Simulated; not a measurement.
# RbCaH3: properties of a relaxed candidate, part 3 of 3

This session takes a relaxed cell of RbCaH3 and sets out to repeat the electronic structure at other levels of theory.

unnamed code; DFT PBE, scalar-relativistic, plane waves, PAW. The steps go on from the part before.

### Step 7. Changing settings: dispersion d4, n_extra_bands 4

Input file input.yaml:

```yaml
crystal:
  lattice:
    - [4.5381786204, 0.0, 0.0]
    - [0.0, 4.5381786204, 0.0]
    - [0.0, 0.0, 4.5381786204]
  atoms:
    - { symbol: Rb, position: [0.0, 0.0, 0.0] }
    - { symbol: Ca, position: [0.5, 0.5, 0.5] }
    - { symbol: H, position: [0.5, 0.5, 0.0] }
    - { symbol: H, position: [0.0, 0.5, 0.5] }
    - { symbol: H, position: [0.5, 0.0, 0.5] }
basis:
  ecutwfc: 420
kpoints:
  mp_grid: { grid: [4, 4, 4] }
hamiltonian:
  xc: hse06
  dispersion: d4
scf:
  occupations: { method: gaussian, width: 0.02 }
  n_extra_bands: 4
output:
  forces: true
  eigenvalues: true
  stress: true
```

Command:

```bash
dft run input.yaml --threads 1 --pin off --max-ram 2560MiB --backend cpu --events-out ev --progress --plain --runs-dir out
```

The log of the run:

```text
Warning: output.stress: scf.convergence.dr2_threshold = 1e-7 eV (the SCF's general default) is looser than the 5e-10 eV advised for a printed stress (1e-10 eV for each atom of the cell: 5). What an SCF threshold leaves in a stress goes as its square root, and in the free energy as the threshold itself, and one threshold admits the most on a small cell: of the crystals measured, under no hybrid functional and no lock of the moments, on runs that ended without the residual-converged pass, on stresses that held no estimate of that error, the worst erred by over 100 MPa in a component at 1e-7 eV an atom and by under 5 at 1e-10. Set scf.convergence.dr2_threshold to 5e-10 eV or tighter. The threshold is an SCF's pass mark: one that does not reach it within its budget of iterations ends unconverged, or closes short of it on a stop that the run arms, and scf.convergence.dr2_threshold's page says what that costs each kind of run
Warning: output.stress: scf.exx.energy_threshold = 1e-6 eV is looser than the 5e-8 eV advised for a stress under a hybrid functional (1e-8 eV for each atom of the cell: 5). Every SCF of the exchange loop can meet its threshold on dr2 while the loop round them stops early: no threshold on dr2 bounds what that leaves in the stress. Set scf.exx.energy_threshold to 5e-8 eV or tighter. The threshold is the loop's pass mark: a loop that does not reach it within its budget of cycles ends unconverged, and scf.exx.energy_threshold's page has the law
Warning: RAYON_NUM_THREADS=1 ignored (pool sized by the plan → 1); use --threads N
scf.n_extra_bands = 4 over 11 filled bands (N_el = 22.0): the run solves 15 bands
Engine: dft, aarch64-unknown-linux-gnu
Pseudopotentials: kind: paw
Pseudopotential: Rb, paw, valence charge 9, recommended cutoff 420 eV (normal), Rb.paw
Pseudopotential: Ca, paw, valence charge 10, recommended cutoff 420 eV (normal), Ca.paw
Pseudopotential: H, paw, valence charge 1, recommended cutoff 420 eV (normal), H.paw
Functional definition: HSE06
  parameter a = 0.25
  parameter omega = 0.11/bohr
  exchange = pbe_x - a*pbe_x_sr(omega) + a*exact_x_sr(omega)
  correlation = pbe_c
Crystal: 5 atoms, lattice volume = 93.464 Å³
Basis set: ecut = 420 eV, 1839 PW (Γ), exchange–correlation on 64×64×64 points (8 copies of the dense FFT grid, shifted against one another)
Bands: 15, of which v1, the nominal top of the filled ones, is band 11 counted from 1 (10 counted from 0)
Symmetry: 48 space group operations
Space group: Pm-3m (ITA 221), of the structure as read, at distance tolerance 4.5e-5 Å
k-points: 10 of 64
Non-local potential: Rb, projectors of the file, l = 0: 3, l = 1: 2, l = 2: 2
Non-local potential: Ca, projectors of the file, l = 0: 3, l = 1: 2, l = 2: 2
Non-local potential: H, projectors of the file, l = 0: 2, l = 1: 1
PAW form: soft (Blöchl's): semilocal exchange-correlation on the pseudo side does not see the compensation charge
PAW frozen core: Rb, regenerated for the run's functional, and the local potential with it (the file was generated under x = pbe(κ = 0.804, μ = 0.2195149727645171), c = pbe(β = 0.06672455060314922))
PAW frozen core: Ca, regenerated for the run's functional, and the local potential with it (the file was generated under x = pbe(κ = 0.804, μ = 0.2195149727645171), c = pbe(β = 0.06672455060314922))
PAW one-centre angular grid: Rb, 110 points (default); XC on 64 Gauss nodes
PAW one-centre angular grid: Ca, 110 points (default); XC on 64 Gauss nodes
PAW one-centre angular grid: H, 110 points (default); XC on 64 Gauss nodes
Initial density: superposition of atomic densities (neutral atoms: chi_scale 0, normalization atom), corrected by the library's trained network
Initial wavefunctions: pseudopotential atomic-orbital guess
Functional: x = pbe(κ = 0.804, μ = 0.2195149727645171), c = pbe(β = 0.06672455060314922), warm-up for x = pbe(κ = 0.804, μ = 0.2195149727645171) + 0.25 (exact − pbe) at short range (hse, ω = 0.20786987370883472 Å⁻¹), c = pbe(β = 0.06672455060314922); HSE06 as pw.x's `hse` composes it (authors' and Libxc's form: `xc: wpbeh`)
SCF iter   1: F=—  HF=-5134.143137 eV  |F-HF|=—  |Δ(HF+E_count)|=         —  Δρ=1.06e-3  dr2=1.25e-3  ethr=1.77e-3  ⟨swp⟩=14.1  Hψ=832  notcnv=0
preconditioner: auto → none  [insulator: Δε(μ)=3.265 eV  Ē_g=10.381 eV  σ=0.020 eV  W_gap=1.00  n_scr=18 (ndim 8)  ℏωp=13.3 eV  f_vac=0.000  D(μ)=0.00/eV (n_scr^D=0)]
SCF iter   2: F=-5134.143845 eV  HF=-5134.143778 eV  |F-HF|=6.69e-5  |Δ(HF+E_count)|=   6.41e-4  Δρ=5.28e-4  dr2=1.57e-4  ethr=5.68e-6  ⟨swp⟩=6.4  Hψ=555  notcnv=0  defer=6
SCF 1 stopped early in 2 iterations: F = -5134.143845 eV  dr2 = 1.57e-4
Initial density: handed on by an earlier stage of this run
Initial wavefunctions: those handed on with the density
Functional: x = pbe(κ = 0.804, μ = 0.2195149727645171) + 0.25 (exact − pbe) at short range (hse, ω = 0.20786987370883472 Å⁻¹), c = pbe(β = 0.06672455060314922); HSE06 as pw.x's `hse` composes it (authors' and Libxc's form: `xc: wpbeh`)
Exchange kernel: α = 0.2500, screened, ω = 0.2079 Å⁻¹, Wigner–Seitz truncation, v(0) = 1042.7063 eV·Å³, q-mesh 4×4×4, nearest image of the exchange supercell L = 18.15 Å, pair-density grid 20×20×20, without the augmentation charges, whose exchange is taken in its separable form by FFT convolution over the k-point mesh (sized by the pseudopotential files, 32×32×32 at the most), smooth part of the exact exchange by density-matrix convolution
Frozen-core exchange: fock
SCF iter   1: F=—  HF=-5137.672765 eV  |F-HF|=—  |Δ(HF+E_count)|=         —  Δρ=2.16e-3  dr2=4.64e-3  ethr=7.15e-6  ⟨swp⟩=9.3  Hψ=753  notcnv=0
preconditioner: auto → none  [insulator: Δε(μ)=4.458 eV  Ē_g=12.122 eV  σ=0.020 eV  W_gap=1.00  n_scr=18 (ndim 8)  ℏωp=13.3 eV  f_vac=0.000  D(μ)=0.00/eV (n_scr^D=0)]
SCF iter   2: F=—  HF=-5137.671223 eV  |F-HF|=—  |Δ(HF+E_count)|=   1.54e-3  Δρ=9.22e-4  dr2=7.91e-4  ethr=7.15e-6  ⟨swp⟩=4.3  Hψ=456  notcnv=0
SCF iter   3: F=—  HF=-5137.677166 eV  |F-HF|=—  |Δ(HF+E_count)|=   5.94e-3  Δρ=5.10e-4  dr2=2.96e-4  ethr=1.77e-6  ⟨swp⟩=4.9  Hψ=530  notcnv=0
iter 4 solved again at ethr=3.43e-8 eV; its pass at ethr=1.32e-6 eV (dr2=7.54e-6 eV) is discarded
SCF iter   4: F=—  HF=-5137.677089 eV  |F-HF|=—  |Δ(HF+E_count)|=   7.74e-5  Δρ=1.12e-4  dr2=2.22e-5  ethr=3.43e-8  ⟨swp⟩=3.1  Hψ=639  notcnv=0
SCF iter   5: F=—  HF=-5137.677247 eV  |F-HF|=—  |Δ(HF+E_count)|=   1.58e-4  Δρ=8.54e-5  dr2=8.29e-6  ethr=3.39e-8  ⟨swp⟩=4.9  Hψ=451  notcnv=0
SCF iter   6: F=-5137.677249 eV  HF=-5137.677244 eV  |F-HF|=5.20e-6  |Δ(HF+E_count)|=   3.23e-6  Δρ=1.12e-5  dr2=3.18e-7  ethr=3.39e-8  ⟨swp⟩=3.3  Hψ=294  notcnv=0
SCF 2 stopped early in 6 iterations: F = -5137.677249 eV  dr2 = 3.18e-7
hybrid outer 1: dexx = +7.079e-3 eV, tail = 1.17e-5 eV
Exchange kernel: α = 0.2500, screened, ω = 0.2079 Å⁻¹, Wigner–Seitz truncation, v(0) = 1042.7063 eV·Å³, q-mesh 4×4×4, nearest image of the exchange supercell L = 18.15 Å, pair-density grid 20×20×20, without the augmentation charges, whose exchange is taken in its separable form by FFT convolution over the k-point mesh (sized by the pseudopotential files, 32×32×32 at the most), smooth part of the exact exchange by density-matrix convolution
Frozen-core exchange: fock
SCF iter   1: F=—  HF=-5137.677324 eV  |F-HF|=—  |Δ(HF+E_count)|=         —  Δρ=3.11e-5  dr2=7.97e-7  ethr=2.66e-7  ⟨swp⟩=6.1  Hψ=448  notcnv=0
preconditioner: auto → none  [insulator: Δε(μ)=4.464 eV  Ē_g=12.087 eV  σ=0.020 eV  W_gap=1.00  n_scr=18 (ndim 8)  ℏωp=13.3 eV  f_vac=0.000  D(μ)=0.00/eV (n_scr^D=0)]
SCF iter   2: F=—  HF=-5137.677324 eV  |F-HF|=—  |Δ(HF+E_count)|=   2.91e-7  Δρ=1.17e-5  dr2=7.20e-8  ethr=3.02e-9  ⟨swp⟩=3.8  Hψ=331  notcnv=0
SCF iter   3: F=-5137.677324 eV  HF=-5137.677324 eV  |F-HF|=4.24e-9  |Δ(HF+E_count)|=   2.95e-7  Δρ=2.38e-6  dr2=6.64e-9  ethr=1.57e-10  ⟨swp⟩=5.2  Hψ=440  notcnv=0  defer=2
SCF 3 converged in 3 iterations: F = -5137.677324 eV  dr2 = 6.64e-9
  Residual-converged pass: ⟨swp⟩=3.1  Hψ=333  notcnv=0  max |occ|·‖R‖ = 2.3e-6 eV (tolerance 2.4e-6 eV)  dr2=6.66e-9  dr2_onsite=3.95e-10  max |Δocc| = 0.0e0
hybrid outer 2: dexx = +4.381e-7 eV, tail = 1.83e-8 eV, Δε = 1.33e-3 eV (about 5.45e-5 eV left of the loop's levels)
hybrid SCF converged: 2 outer / 9 inner (+2 warm-up), last move |dexx| = 4.38e-7 eV, tail = 1.83e-8 eV
Stability not checked: this state was not tested for a lower state beside it, because the functional holds exact exchange (a hybrid, or Hartree-Fock), whose exchange loop this test does not read (fock_operator; see scf.lower_state_search)
Free energy (F): -5137.677324 eV
Frozen-core exchange: fock
Harris-Foulkes:  -5137.677324 eV  (|F-HF|=4.24e-9)
Internal energy: -5137.677324 eV  (E = F + TS)
E sigma→0 (E₀):  -5137.677324 eV
Fermi energy:    3.468285 eV
--- Per-component energies (eV) ---
  E_band       = -297.829091
  E_kinetic    = 510.652327
  E_local      = -1412.837097  (includes V_loc(G=0)·N_el)
  E_nonlocal   = 239.517652
  E_hartree    = 424.337100
  E_xc         = -237.070629
  E_vxc        = -273.727462  (∫ρ·V_xc dr)
  E_exx        = -53.681255  (= α·E_x^exact, valence–valence)
  E_paw        = -3485.833376  (= ΣΔE_a)
  E_vpaw       = -102.743331  (= ΣTr[D̂ρ^β])
  E_aug_tail   = -0.003342  (compensation charges beyond the density's cutoff)
  E_ewald      = -1121.843774
  E_disp       = -0.393602  (pairwise vdW)
  E_core_change = -0.521328  (= ΣΔE_core)
  E_smearing   = -0.000000  (= −TS)
  E_closure    = 0.000001  (closes the sum)
  Σ components = -5137.677324   (vs F -5137.677324, Δ=0.00e0)
--- Forces (eV/Å), atoms counted from 1 ---
  atom   1  Rb     0.00000000    -0.00000000     0.00000000
  atom   2  Ca     0.00000000    -0.00000000     0.00000000
  atom   3  H     -0.00000000    -0.00000000     0.00000000
  atom   4  H      0.00000000     0.00000000     0.00000000
  atom   5  H     -0.00000000    -0.00000000     0.00000000
  max |Σ_I F_I| component: 4.48e-29 eV/Å
--- Stress (GPa, compression-positive) ---
       -0.763926       0.000000       0.000000
       -0.000000      -0.763926       0.000000
        0.000000       0.000000      -0.763926
  P = ⅓ Tr σ = -0.7639 GPa (-7.639 kbar)
--- Band table (eV; the first three rows and the last of 10) ---
  k-point 0: bands = ["-40.0420", "-25.7722", "-19.5768", "-19.5768", "-19.5768", "-8.6552", "-8.6552", "-8.6552", "-1.6773", "0.9341", "0.9341", "9.1694", "9.1694", "9.1694", "9.9960"]
  k-point 1: bands = ["-40.0413", "-25.7690", "-19.5974", "-19.5761", "-19.5761", "-8.7652", "-8.6489", "-8.6489", "-1.1575", "0.9212", "1.0500", "8.7620", "8.8370", "8.8370", "9.1359"]
  k-point 2: bands = ["-40.0407", "-25.7657", "-19.6179", "-19.5753", "-19.5753", "-8.8699", "-8.6425", "-8.6425", "-0.3423", "0.5692", "1.1748", "8.4054", "8.5858", "8.5858", "9.0430"]
  k-point 9: bands = ["-40.0381", "-25.7525", "-19.6156", "-19.6156", "-19.6156", "-8.7759", "-8.7759", "-8.7759", "1.0447", "1.0447", "1.0447", "7.1140", "7.1140", "7.1140", "8.3019"]
```

It took 29 s on 1 thread of Arm Neoverse V1, shared host; peak memory 1.1 GiB.

```csv
run,ending,energy change,pressure (GPa),gap (eV),force (eV/Å),cycles,time
step 6,converged,0,-0.2,4.46,0.00,-,3.1 min
variant,converged,-78.7 meV/atom (offset of the dispersion model),-0.8,4.46,0.00,-,29 s
```

Changing the dispersion term and band count moves the energy by -78.7 meV/atom, and the pressure goes from -0.2 to -0.8 GPa. The dispersion term adds attraction between atoms and pulls the pressure down.

### Step 8. Comparison of the levels of theory

```csv
level,gap (eV),gap less that of HSE06 (eV),pressure (GPa),CPU time,against the first
PBE,3.28,-1.19,0.0,29 s,× 1
r2SCAN,3.78,-0.68,-0.4,42 s,× 1.4
HSE06,4.46,+0.00,-0.2,3.1 min,× 6.4
```

All at the geometry relaxed with the first. Hybrids ran on coarser meshes and shorter paths, so their times and gaps are not like for like.

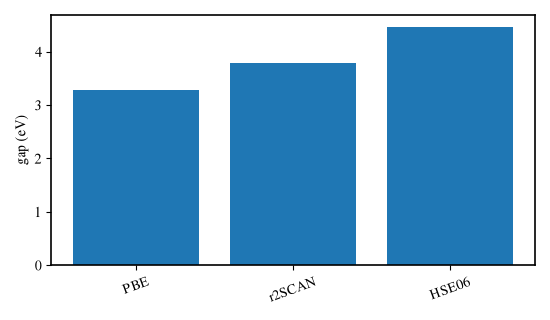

The gap at each level.

### Step 9. Summary of results

The summary covers parts 1 to 3.

```
                                              quantity                                         value
                                          gap (r2SCAN)                   3.78 eV, direct on the path
                                Bader charges (r2SCAN)                 Rb +0.79, Ca +1.51, H -0.77 e
                            gap over the zone (r2SCAN)                               3.78 eV, direct
valence top, conduction bottom (fractional k) (r2SCAN)  (0.000, 0.500, 0.500), (0.000, 0.500, 0.500)
                                  hole masses (r2SCAN)  0.79 to 4.02 m0 along the directions sampled
                              electron masses (r2SCAN)  0.45 to 0.70 m0 along the directions sampled
                                           gap (HSE06)                   4.46 eV, direct on the path
```

**Reading.** The gap runs from 3.28 eV with PBE to 4.46 eV with HSE06. Exact exchange in HSE06 widens it by 1.19 eV. HSE06 cost 6.4 times the CPU time of PBE on a shared host.
